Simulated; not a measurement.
## Run report: Ta27N26F, single-point calculation (part 1 of 3)

The run: single-point calculation of Ta27N26F (defect cell, 54 atoms in the cell). Method and program: DFT PBE, scalar-relativistic, plane waves, PAW, spin-polarised.

The structure derives from an entry of the Crystallography Open Database.

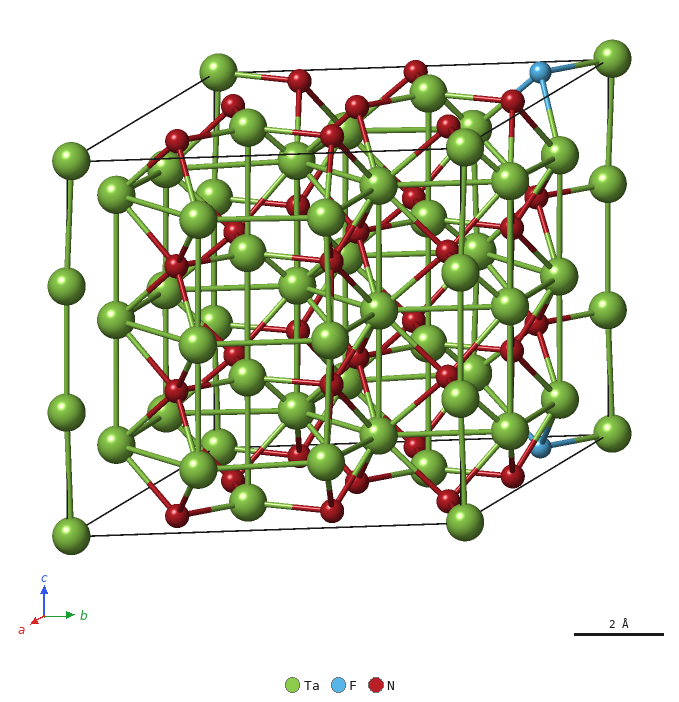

The structure (ball-and-stick view of the cell of the calculation, seen slightly off an axis).

Input file:
```yaml
crystal:
  lattice:
    - [7.794, 4.499868, 0.0]
    - [-7.794, 4.499868, 0.0]
    - [0.0, 0.0, 8.733]
  atoms:
    - { symbol: Ta, position: [0.33402337, 0.333537845, 0.1672840556] }
    - { symbol: Ta, position: [0.3333633029, 0.334862389, 0.5004853393] }
    - { symbol: Ta, position: [0.3340049605, 0.3335361028, 0.8336890026] }
    - { symbol: Ta, position: [0.6673329916, 0.0004497091, 0.1670485341] }
    - { symbol: Ta, position: [0.6687828179, 0.0005387517, 0.5004840678] }
    - { symbol: Ta, position: [0.6673144366, 0.0004413849, 0.8339223833] }
    - { symbol: Ta, position: [-0.0060938329, 0.65469378, 0.1744642456], spin: 0.2 }
    - { symbol: Ta, position: [0.0004489959, 0.6679022225, 0.5004883823] }
    - { symbol: Ta, position: [-0.0061243729, 0.6546704638, 0.8265076908], spin: 0.2 }
    - { symbol: Ta, position: [0.3458602777, 1.0066692475, 0.17447965], spin: 0.2 }
    - { symbol: Ta, position: [0.3326571842, 1.0001135531, 0.5004832485] }
    - { symbol: Ta, position: [0.345874536, 1.0066851396, 0.8264808466], spin: 0.2 }
    - { symbol: Ta, position: [0.6670686555, 0.6666002535, 0.1672825973] }
    - { symbol: Ta, position: [0.6657147947, 0.6672319209, 0.5004851613] }
    - { symbol: Ta, position: [0.6670515632, 0.6665868404, 0.8336893633] }
    - { symbol: Ta, position: [0.0001630158, 0.3332526217, 0.1670466972] }
    - { symbol: Ta, position: [5.71831e-05, 0.3317848315, 0.5004838079] }
    - { symbol: Ta, position: [0.0001418861, 0.3332391126, 0.833924642] }
    - { symbol: Ta, position: [-0.0072588935, 0.0078406043, 0.0004836158], spin: 0.2 }
    - { symbol: Ta, position: [0.0013658808, -0.0007836612, 0.3321657438] }
    - { symbol: Ta, position: [0.0013493383, -0.000780517, 0.6687914455] }
    - { symbol: Ta, position: [0.332589185, 0.6679866383, 0.0004864761] }
    - { symbol: Ta, position: [0.3331139708, 0.6674677838, 0.3338339946] }
    - { symbol: Ta, position: [0.3331027747, 0.6674574709, 0.6671396389] }
    - { symbol: Ta, position: [0.6660310935, 0.3345630667, 0.0004830899] }
    - { symbol: Ta, position: [0.6670723296, 0.3335428161, 0.3344372219] }
    - { symbol: Ta, position: [0.6670630073, 0.3335314125, 0.6665321438] }
    - { symbol: F, position: [0.1260113788, 0.8749327339, 0.0003417281], spin: 0.2 }
    - { symbol: "N", position: [0.1331520996, 0.867407529, 0.3316560897] }
    - { symbol: "N", position: [0.1331458013, 0.8674214269, 0.6693326421] }
    - { symbol: "N", position: [0.4647909313, 0.5358046634, 0.0004881279] }
    - { symbol: "N", position: [0.4640133951, 0.5365791087, 0.3330575594] }
    - { symbol: "N", position: [0.4640104125, 0.5365780452, 0.6679136851] }
    - { symbol: "N", position: [0.7969608324, 0.2036073038, 0.000488872] }
    - { symbol: "N", position: [0.7986066554, 0.2019912887, 0.3338190999] }
    - { symbol: "N", position: [0.7986024245, 0.2019804696, 0.6671489527] }
    - { symbol: "N", position: [0.4012611886, 0.1975260605, 0.0004807148] }
    - { symbol: "N", position: [0.4053904829, 0.2047957007, 0.3364660453] }
    - { symbol: "N", position: [0.4053905877, 0.2047954404, 0.6645091256] }
    - { symbol: "N", position: [0.7354575738, 0.8696208527, 0.0004794186] }
    - { symbol: "N", position: [0.7391789002, 0.8689840323, 0.3336218677] }
    - { symbol: "N", position: [0.7391756853, 0.8689864849, 0.6673552648] }
    - { symbol: "N", position: [0.0697104132, 0.5371434022, 0.0004795916] }
    - { symbol: "N", position: [0.0698854773, 0.532616824, 0.3367806721] }
    - { symbol: "N", position: [0.0698766467, 0.5326134573, 0.6641959708] }
    - { symbol: "N", position: [0.1309791667, 0.265123214, 0.0004880106] }
    - { symbol: "N", position: [0.1316143174, 0.2613874266, 0.3336169231] }
    - { symbol: "N", position: [0.1316090425, 0.2613904669, 0.6673524585] }
    - { symbol: "N", position: [0.4633883083, 0.9308623174, 0.0004864063] }
    - { symbol: "N", position: [0.4679504328, 0.9307025998, 0.3367657087] }
    - { symbol: "N", position: [0.4679427294, 0.9306935943, 0.6641979787] }
    - { symbol: "N", position: [0.8030801449, 0.599353937, 0.000489613] }
    - { symbol: "N", position: [0.795786603, 0.5952229615, 0.3364638397] }
    - { symbol: "N", position: [0.7957820423, 0.5952180126, 0.6645112314] }
magnetization:
  spin_polarized: true
basis:
  ecutwfc: 420
  fft_grid_basis: typed
kpoints:
  mp_grid: { grid: [3, 3, 2] }
hamiltonian:
  xc: pbe
  pseudopotentials: { kind: paw }
scf:
  occupations: { method: gaussian, width: 0.05 }
output:
  forces: true
  stress: false
  eigenvalues: true
  bader: true
  write_density: true
  volumetric_format: npy
  populations: true
```

Command:
```bash
dft run input.yaml --threads 8 --pin off --max-ram 16384MiB --backend cpu --events-out ev --progress --plain --runs-dir out
```

What the program printed:
```
Engine: dft, aarch64-unknown-linux-gnu
Pseudopotentials: kind: paw
Pseudopotential: Ta, paw, valence charge 13, recommended cutoff 420 eV (normal), Ta.paw
Pseudopotential: F, paw, valence charge 7, recommended cutoff 420 eV (normal), F.paw
Pseudopotential: N, paw, valence charge 5, recommended cutoff 420 eV (normal), N.paw
Functional definition: PBE
  parameter kappa = 0.804
  parameter beta = 0.06672455060314922
  exchange = pbe_x(kappa = kappa, mu = beta*pi^2/3)
  correlation = pbe_c(beta = beta)
Crystal: 54 atoms, lattice volume = 612.567 Å³
Basis set: ecut = 420 eV, 11897 PW (Γ), exchange–correlation on 128×128×120 points (8 copies of the dense FFT grid, shifted against one another)
Bands: 299, of which v1, the nominal top of the filled ones, is band 244 counted from 1 (243 counted from 0)
Symmetry: 1 space group operations
Space group: P1 (ITA 1), of the structure as read, at distance tolerance 8.5e-5 Å
Magnetic group: BNS 1.1 (UNI 1), of the structure as read, at distance tolerance 8.5e-5 Å
k-points: 10 of 18 (time reversal used)
Non-local potential: Ta, projectors of the file, l = 0: 3, l = 1: 2, l = 2: 2, l = 3: 1
Non-local potential: F, projectors of the file, l = 0: 2, l = 1: 2, l = 2: 1
Non-local potential: N, projectors of the file, l = 0: 2, l = 1: 2, l = 2: 1
PAW form: soft (Blöchl's): semilocal exchange-correlation on the pseudo side does not see the compensation charge
PAW one-centre angular grid: Ta, 590 points (default); XC on 64 Gauss nodes
PAW one-centre angular grid: F, 110 points (default); XC on 64 Gauss nodes
PAW one-centre angular grid: N, 110 points (default); XC on 64 Gauss nodes
Initial density: superposition of atomic densities (chi_scale 0.1, normalization cell, long waves kept (reshape's long-wave potential 0.40 eV rms))
Starting moments: Σ|m| = 1.2 μB on 6 of 54 sites
Initial wavefunctions: pseudopotential atomic-orbital guess
Functional: x = pbe(κ = 0.804, μ = 0.2195149727645171), c = pbe(β = 0.06672455060314922)
SCF iter   1: F=—  HF=-279032.778651 eV  |F-HF|=—  |Δ(HF+E_count)|=         —  Δρ=7.88e-2 (↑7.88e-2 ↓7.43e-2)  dr2=2.52e2  dr2_m=5.78e-2  M=0.050 μB ∫|m|=0.207 μB  β_m=0.30  ethr=3.10e-3  ⟨swp⟩=6.2  Hψ=22861  notcnv=0  defer=153
Mixer restart at iter 1: flushing history
preconditioner: auto → Kerker (q_TF=auto, 2.627 Å⁻¹)  [metal: Δε(μ)=0.005 eV  Ē_g=9.959 eV  σ=0.050 eV  W_gap=0.06  n_scr=198 (ndim 8)  ℏωp=24.7 eV  f_vac=0.000  D(μ)=11.31/eV (n_scr^D=70)]
spin=Collinear: Kerker preconditioning applied to the charge; magnetization (m = ρ↑ − ρ↓) channel mixes plain (no charge-response kernel on spin).
SCF iter   2: F=—  HF=-279031.051541 eV  |F-HF|=—  |Δ(HF+E_count)|=    1.73e0  Δρ=3.02e-2 (↑3.02e-2 ↓2.75e-2)  dr2=7.37e1  dr2_m=3.70e-2  M=0.034 μB ∫|m|=0.160 μB  β_m=0.38  ethr=3.10e-3  ⟨swp⟩=4.6  Hψ=13394  notcnv=0  defer=925
SCF iter   3: F=—  HF=-279023.557670 eV  |F-HF|=—  |Δ(HF+E_count)|=    7.49e0  Δρ=1.69e-2 (↑1.69e-2 ↓1.63e-2)  dr2=2.87e1  dr2_m=1.03e-2  M=0.017 μB ∫|m|=0.101 μB  β_m=0.54  ethr=3.10e-3  ⟨swp⟩=5.3  Hψ=10106  notcnv=0  defer=944
SCF iter   4: F=—  HF=-279020.790562 eV  |F-HF|=—  |Δ(HF+E_count)|=    2.77e0  Δρ=6.00e-3 (↑5.92e-3 ↓6.00e-3)  dr2=2.86e0  dr2_m=6.40e-5  M=-0.003 μB ∫|m|=0.016 μB  β_m=0.63  ethr=3.10e-3  ⟨swp⟩=6.0  Hψ=10042  notcnv=0  defer=956
SCF iter   5: F=—  HF=-279020.957846 eV  |F-HF|=—  |Δ(HF+E_count)|=   1.67e-1  Δρ=3.32e-3 (↑3.32e-3 ↓3.30e-3)  dr2=4.61e-1  dr2_m=7.77e-5  M=-0.012 μB ∫|m|=0.017 μB  β_m=0.82  ethr=5.86e-4  ⟨swp⟩=5.7  Hψ=12280  notcnv=0  defer=940
SCF iter   6: F=—  HF=-279020.910238 eV  |F-HF|=—  |Δ(HF+E_count)|=   4.76e-2  Δρ=1.06e-3 (↑1.05e-3 ↓1.06e-3)  dr2=1.10e-1  dr2_m=1.68e-6  M=-0.008 μB ∫|m|=0.009 μB  β_m=0.84  ethr=9.46e-5  ⟨swp⟩=5.2  Hψ=10095  notcnv=0  defer=941
SCF iter   7: F=—  HF=-279020.916510 eV  |F-HF|=—  |Δ(HF+E_count)|=   6.27e-3  Δρ=4.94e-4 (↑4.72e-4 ↓4.94e-4)  dr2=1.52e-2  dr2_m=1.58e-6  M=-0.008 μB ∫|m|=0.010 μB  β_m=0.92  ethr=2.25e-5  ⟨swp⟩=3.0  Hψ=8514  notcnv=0  defer=940
SCF iter   8: F=—  HF=-279020.919667 eV  |F-HF|=—  |Δ(HF+E_count)|=   3.16e-3  Δρ=2.21e-4 (↑2.15e-4 ↓2.21e-4)  dr2=1.34e-3  dr2_m=5.77e-7  M=-0.007 μB ∫|m|=0.008 μB  β_m=0.93  ethr=3.11e-6  ⟨swp⟩=3.1  Hψ=8313  notcnv=0  defer=940
SCF iter   9: F=—  HF=-279020.919979 eV  |F-HF|=—  |Δ(HF+E_count)|=   3.12e-4  Δρ=9.76e-5 (↑9.76e-5 ↓9.69e-5)  dr2=2.86e-4  dr2_m=1.19e-7  M=-0.005 μB ∫|m|=0.007 μB  β_m=0.90  ethr=2.75e-7  ⟨swp⟩=2.4  Hψ=8716  notcnv=0  defer=940
SCF iter  10: F=—  HF=-279020.919991 eV  |F-HF|=—  |Δ(HF+E_count)|=   1.23e-5  Δρ=3.03e-5 (↑3.03e-5 ↓2.80e-5)  dr2=3.78e-5  dr2_m=4.95e-8  M=-0.004 μB ∫|m|=0.005 μB  β_m=0.91  ethr=5.86e-8  ⟨swp⟩=2.2  Hψ=9065  notcnv=0  defer=940
SCF iter  11: F=—  HF=-279020.920080 eV  |F-HF|=—  |Δ(HF+E_count)|=   8.87e-5  Δρ=1.05e-5 (↑1.05e-5 ↓9.29e-6)  dr2=5.91e-6  dr2_m=3.45e-8  M=-0.003 μB ∫|m|=0.004 μB  β_m=0.95  ethr=7.74e-9  ⟨swp⟩=2.2  Hψ=9282  notcnv=0  defer=940
SCF iter  12: F=—  HF=-279020.920080 eV  |F-HF|=—  |Δ(HF+E_count)|=   1.12e-7  Δρ=4.47e-6 (↑4.47e-6 ↓3.94e-6)  dr2=4.93e-7  dr2_m=2.11e-8  M=-0.003 μB ∫|m|=0.003 μB  β_m=0.98  ethr=1.21e-9  ⟨swp⟩=2.3  Hψ=8721  notcnv=0  defer=940
SCF iter  13: F=—  HF=-279020.920080 eV  |F-HF|=—  |Δ(HF+E_count)|=   4.82e-8  Δρ=2.77e-6 (↑1.91e-6 ↓2.77e-6)  dr2=8.70e-8  dr2_m=1.44e-8  M=-0.002 μB ∫|m|=0.003 μB  β_m=0.99  ethr=1.01e-10  ⟨swp⟩=3.0  Hψ=9466  notcnv=0  defer=940
SCF iter  14: F=—  HF=-279020.920080 eV  |F-HF|=—  |Δ(HF+E_count)|=   2.09e-8  Δρ=1.71e-6 (↑1.71e-6 ↓1.21e-6)  dr2=3.17e-8  dr2_m=8.51e-9  M=-0.002 μB ∫|m|=0.002 μB  β_m=0.99  ethr=1.78e-11  ⟨swp⟩=3.4  Hψ=10406  notcnv=0  defer=940
SCF iter  15: F=—  HF=-279020.920080 eV  |F-HF|=—  |Δ(HF+E_count)|=   1.86e-8  Δρ=1.04e-6 (↑1.04e-6 ↓1.02e-6)  dr2=6.44e-9  dr2_m=5.37e-9  M=-0.001 μB ∫|m|=0.002 μB  β_m=1.00  ethr=6.50e-12  ⟨swp⟩=3.0  Hψ=10494  notcnv=0  defer=940
SCF iter  16: F=—  HF=-279020.920080 eV  |F-HF|=—  |Δ(HF+E_count)|=   1.20e-8  Δρ=8.56e-7 (↑7.23e-7 ↓8.56e-7)  dr2=2.79e-9  dr2_m=3.03e-9  M=-0.001 μB ∫|m|=0.001 μB  β_m=1.00  ethr=1.32e-12  ⟨swp⟩=4.0  Hψ=12852  notcnv=0  defer=940
SCF iter  17: F=-279020.920080 eV  HF=-279020.920080 eV  |F-HF|=4.25e-9  |Δ(HF+E_count)|=   1.28e-8  Δρ=4.01e-7 (↑4.01e-7 ↓3.64e-7)  dr2=5.20e-9  dr2_m=4.01e-10  M=-0.000 μB ∫|m|=0.001 μB  ethr=1.00e-12  ⟨swp⟩=12.9  Hψ=35727  notcnv=0
SCF 1 converged in 17 iterations: F = -279020.920080 eV  dr2 = 5.20e-9
  greatest PAW one-centre occupation: 1.000 electrons in one spin orbital (limit 2), on the Ta atom at site 25 (counted from 0), in its partial waves of l = 0
```

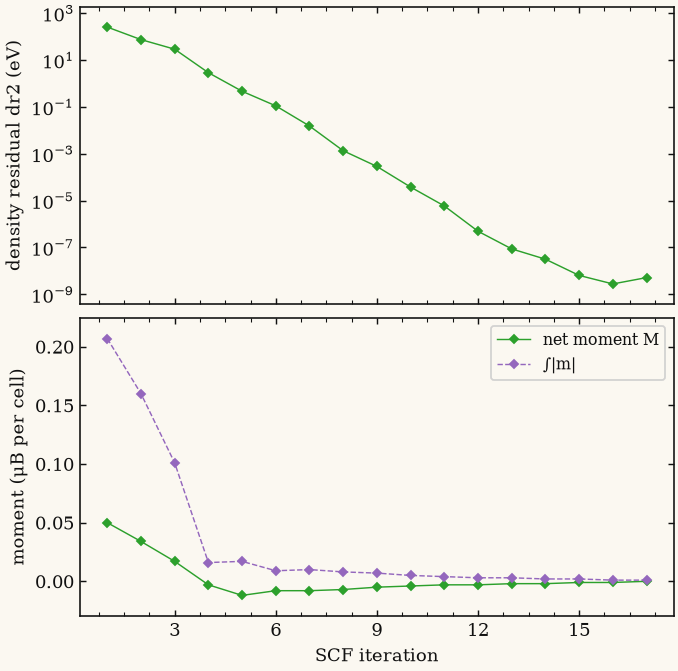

Convergence of the self-consistent field: density residual dr2 and magnetic moment against the SCF iteration. The residual falls almost steadily, with no more than small rises. The net moment stays at 0.0 μB per cell, and ∫|m| falls to zero.

```
WARN: the starting moments were not kept: the SCF closed with an absolute magnetisation of 5.6e-4 μB, where they sum to 1.2 μB in size (6 sites). That is at most 0.1 of that sum. Measured as dr2_m measures the in/out step, that magnetisation stands 1.2e-8 eV from none, at or under the dr2_threshold of 1.0e-7 eV: it is no larger than a step whose dr2_m would equal this threshold. The system may hold no moment; this SCF shows only that its start led to no more than that. To try another start: raise the starting moments (crystal.atoms[].spin, magnetization.per_species, magnetization.initial_magnetization, or on a non-collinear deck that types none of these the spinor_matrix: blocks that start its atoms; where the total moment is fixed, keep their sum and leave initial_magnetization as it is; typed ones take the place of any that the run laid by itself, positive ones on a crystal's lanthanoids without a Hubbard term where scf.initial_density.shell_occupations: [] is typed) or, if the notice of its spin-set hold's release reads "site moments contracting" or "site moments show no strong build", lengthen the hold (scf.mixing.spin_hold: { on: { confirm: 4 } }). Each may lead to a state that holds a moment. A second SCF, from the converged charge density, with the starting moments and any scf.initial_density.shell_occupations laid on it anew, would have followed, and was not run: the deck does not ask for one (magnetization.retry_lost_moments is false, the default). To let it run, set magnetization.retry_lost_moments: true and run the deck again, where that key's refused combinations let it; where memory then withholds it, that run's warning says so.
SCF converged after 17 iterations
Magnetization: -0.0005 μB (243.9998 up, 244.0002 down)
Absolute magnetization: 0.0006 μB (∫|ρ↑−ρ↓|, with the PAW one-centre terms)
Spin contamination: 0.0000 ħ² per cell (⟨S²⟩ above its minimum at these occupations)
Per-site moments (μB) at R_I (Å): [(-1.3883042935913587e-6, 0.8910191116691337), (-1.1964300572049436e-6, 0.8848029326542062), (-1.3881702669953408e-6, 0.8910317347278413), (-1.7907810599146824e-6, 0.8847245036729336), (2.6859789236895716e-7, 0.8818299847081276), (-1.7650671296787158e-6, 0.8847122089561414), (-3.380387367457739e-5, 0.8687232698241362), (-3.6765454794813884e-7, 0.8911839518203178), (-3.353112724759082e-5, 0.8687083923640043), (-3.3417853549112136e-5, 0.8686556357394078), (-3.3820945491955383e-7, 0.8911930828799596), (-3.3149583440420194e-5, 0.8686462507552891), (-1.3933494039123947e-6, 0.8910662267234897), (-1.2194343762199276e-6, 0.8847821582253881), (-1.3949532156985106e-6, 0.8910323882855702), (-1.7674936801128203e-6, 0.8846764268017042), (2.5070613216462445e-7, 0.8817960463995705), (-1.7451905961770373e-6, 0.8847140382113577), (-1.1001371077552748e-5, 0.8279368768316003), (-1.1679706745858137e-6, 0.8429085417299708), (-1.1889853017743227e-6, 0.8429077825622463), (-2.759702928397837e-6, 0.8451552067423798), (-4.646873409480349e-6, 0.8416599320143803), (-4.621035340324764e-6, 0.8416565744253063), (-7.398832917571884e-6, 0.8419684370678906), (-1.1453177973946464e-6, 0.8413768972235135), (-1.160603493727314e-6, 0.8413510634413356), (-1.861710850276124e-5, 0.8557698002651508), (4.6598069616893816e-7, 0.8474665965828698), (4.813493457984952e-7, 0.8474652112807972), (-2.5683492311722823e-6, 0.8500002740641276), (-5.797054893102141e-7, 0.8416599320143803), (-5.730504641379277e-7, 0.8416565744253063), (-2.032184138162247e-7, 0.8419684370678906), (1.896507350225704e-7, 0.8458305267519752), (1.9692923600969634e-7, 0.8458450037265796), (1.935218851574635e-6, 0.8514170376611107), (-1.8081826468876709e-6, 0.8413813299012295), (-1.7920375067932748e-6, 0.8413510634413356), (3.269521510755548e-7, 0.8279368768316003), (-3.188514269011722e-7, 0.8429600810549953), (-3.13993495953105e-7, 0.8429166864838147), (-1.5812231578817704e-7, 0.845164721603486), (3.587501475133411e-7, 0.8464380499914084), (3.624448173093592e-7, 0.8464300068580621), (3.3713744924206955e-7, 0.8279369076682382), (-3.182083889709841e-7, 0.8429085417299708), (-3.1301047881521194e-7, 0.8429077825622463), (-1.6641630342176106e-7, 0.8451552067423798), (3.5942866015973257e-7, 0.846456770994155), (3.6246579663063206e-7, 0.8464615702282312), (1.9756721572806518e-6, 0.8514845460313183), (-1.8098485682031717e-6, 0.8413768972235135), (-1.795697391512076e-6, 0.8413974160661227)]
Free energy (F): -279020.920080 eV
Harris-Foulkes:  -279020.920080 eV  (|F-HF|=4.25e-9)
Internal energy: -279020.905761 eV  (E = F + TS)
E sigma→0 (E₀):  -279020.912921 eV
Entropy (-TS):   -0.014319 eV (-0.265 meV/atom)
Fermi energy:    19.901662 eV
--- Per-component energies (eV) ---
  E_band       = -1969.726999
  E_kinetic    = 13577.672764
  E_local      = -18615.862626  (includes V_loc(G=0)·N_el)
  E_nonlocal   = 1652.449520
  E_hartree    = 6347.984433
  E_xc         = -7575.173738
  E_vxc        = -7645.450316  (∫ρ·V_xc dr)
  E_paw        = -230232.819325  (= ΣΔE_a)
  E_vpaw       = -3634.514927  (= ΣTr[D̂ρ^β])
  E_aug_tail   = 0.009668  (compensation charges beyond the density's cutoff)
  E_ewald      = -44175.166457
  E_smearing   = -0.014319  (= −TS)
  E_closure    = 0.000000  (closes the sum)
  Σ components = -279020.920080   (vs F -279020.920080, Δ=0.00e0)
```

Cost: the run behind this (54 atoms in its input) needed 10 min of wall time on 8 threads of Arm Neoverse N1, with a peak memory of 7.7 GiB. The host was shared, so the time is rough. The program was a development build.
